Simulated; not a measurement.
## Run report: C₂₄F, geometry relaxation (part 1 of 5)

C₂₄F (slab, 25 atoms in the cell), computed with DFT PBE, scalar-relativistic, plane waves, PAW, PAW set soft_1, spin-polarised.

The structure derives from an entry of the Crystallography Open Database. The input holds or restrains some coordinates. Forces given for the steps count only the free coordinates. Figures and captions count atoms from 1; the log counts them from 0 in places.

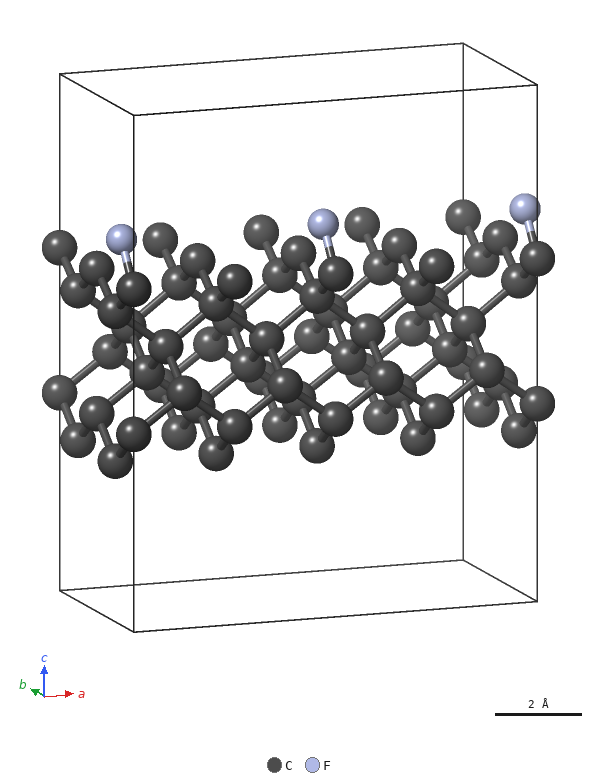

**Figure 1.** The structure as given in the input (ball-and-stick view of the 2 × 1 repeat of the cell, with the vacuum cut short, seen slightly off an axis). An atom can appear more than once, as a periodic image. Near neighbours in the periodic cell (some may lie outside the picture): C has 2 C at 1.48 to 1.55 Å; C has 4 C at 1.48 to 1.57 Å; C has 2 C at 1.48 Å and 1 F at 1.33 Å; F has 1 C at 1.33 Å.

Input file:
```yaml
crystal:
  lattice:
    - [5.0509324483, 0.0, 0.0]
    - [0.0, 5.0509324483, 0.0]
    - [0.0, 0.0, 19.875493353]
  atoms:
    - { symbol: C, position: [0.0, 0.25, 0.201252866] }
    - { symbol: C, position: [0.0, 0.75, 0.201252866] }
    - { symbol: C, position: [0.5, 0.25, 0.201252866] }
    - { symbol: C, position: [0.5, 0.75, 0.201252866] }
    - { symbol: C, position: [0.0, 0.0, 0.2461768903] }
    - { symbol: C, position: [0.0, 0.5, 0.2461768903] }
    - { symbol: C, position: [0.5, 0.0, 0.2461768903] }
    - { symbol: C, position: [0.5, 0.5, 0.2461768903] }
    - { symbol: C, position: [0.25, 0.0, 0.2911009146] }
    - { symbol: C, position: [0.25, 0.5, 0.2911009146] }
    - { symbol: C, position: [0.75, 0.0, 0.2911009146] }
    - { symbol: C, position: [0.75, 0.5, 0.2911009146] }
    - { symbol: C, position: [0.25, 0.25, 0.3350346563] }
    - { symbol: C, position: [0.25, 0.75, 0.3350346563] }
    - { symbol: C, position: [0.75, 0.25, 0.3350346563] }
    - { symbol: C, position: [0.75, 0.75, 0.3350346563] }
    - { symbol: C, position: [0.0, 0.25, 0.3821901768] }
    - { symbol: C, position: [0.0, 0.75, 0.3821901768] }
    - { symbol: C, position: [0.5, 0.25, 0.3821901768] }
    - { symbol: C, position: [0.5, 0.75, 0.3821901768] }
    - { symbol: C, position: [0.0, 0.0, 0.4213980103] }
    - { symbol: C, position: [0.0, 0.5, 0.4213980103] }
    - { symbol: C, position: [0.5, 0.0, 0.4213980103] }
    - { symbol: C, position: [0.5, 0.5, 0.4213980103] }
    - { symbol: F, position: [0.0, 0.1666666667, 0.4731090246], spin: 1.0 }
basis:
  ecutwfc: 420
kpoints:
  mp_grid: { grid: [5, 5, 1] }
hamiltonian:
  xc: pbe
  pseudopotentials: { kind: paw, paw: { folder: soft_1 } }
scf:
  occupations: { method: gaussian, width: 0.05 }
output:
  forces: true
  eigenvalues: true
  populations: true
  write_density: true
  write_potential: true
  elf: true
  volumetric_format: npy
magnetization:
  spin_polarized: true
relax:
  adjacent_minimum: "off"
  f_tol: 0.025
  max_steps: 16
  constraints:
    - { sites: [0, 1, 2, 3, 4, 5, 6, 7, 8, 9, 10, 11, 12, 13, 14, 15, 16, 17, 18, 19, 20, 21, 22, 23] }
    - { sites: [24], fix: xy }
efield:
  axis: 3
  dipole_correction: true
  ramp_width: 0.04
```

Machine: 2 threads of Arm Neoverse N1, 98 GiB of memory available, shared host.

Launch command:
```bash
dft run input.yaml --threads 2 --pin off --max-ram 6144MiB --backend cpu --events-out ev --progress --plain --runs-dir out
```

What the program printed:
```
Engine: dft, aarch64-unknown-linux-gnu
Pseudopotentials: kind: paw
Pseudopotential: C, paw, valence charge 4, recommended cutoff 420 eV (normal), [file]
Pseudopotential: F, paw, valence charge 7, recommended cutoff 420 eV (normal), [file]
Functional definition: PBE
  parameter kappa = 0.804
  parameter beta = 0.06672455060314922
  exchange = pbe_x(kappa = kappa, mu = beta*pi^2/3)
  correlation = pbe_c(beta = beta)
Crystal: 25 atoms, lattice volume = 507.062 Å³
Basis set: ecut = 420 eV, 9935 PW (Γ), exchange–correlation on 72×72×270 points (8 copies of the dense FFT grid, shifted against one another)
Bands: 77, of which v1, the nominal top of the filled ones, is band 52 counted from 1 (51 counted from 0)
Symmetry: 2 space group operations
k-points: 9 of 25 (time reversal used)
Non-local potential: C, projectors of the file, l = 0: 2, l = 1: 2, l = 2: 1
Non-local potential: F, projectors of the file, l = 0: 2, l = 1: 2, l = 2: 1
PAW form: soft (Blöchl's): semilocal exchange-correlation on the pseudo side does not see the compensation charge
PAW one-centre angular grid: C, 110 points (default); XC on 64 Gauss nodes
PAW one-centre angular grid: F, 110 points (default); XC on 64 Gauss nodes
Initial density: superposition of atomic densities (neutral atoms: chi_scale 0, normalization atom)
Starting moments: Σ|m| = 1 μB on 1 of 25 sites
Initial wavefunctions: pseudopotential atomic-orbital guess
Functional: x = pbe(κ = 0.804, μ = 0.2195149727645171), c = pbe(β = 0.06672455060314922)
```

The PBE relaxation behind this (25 atoms in its input) needed 14 min of wall time on 2 threads of Arm Neoverse N1. The machine was shared, and the program was a development build.
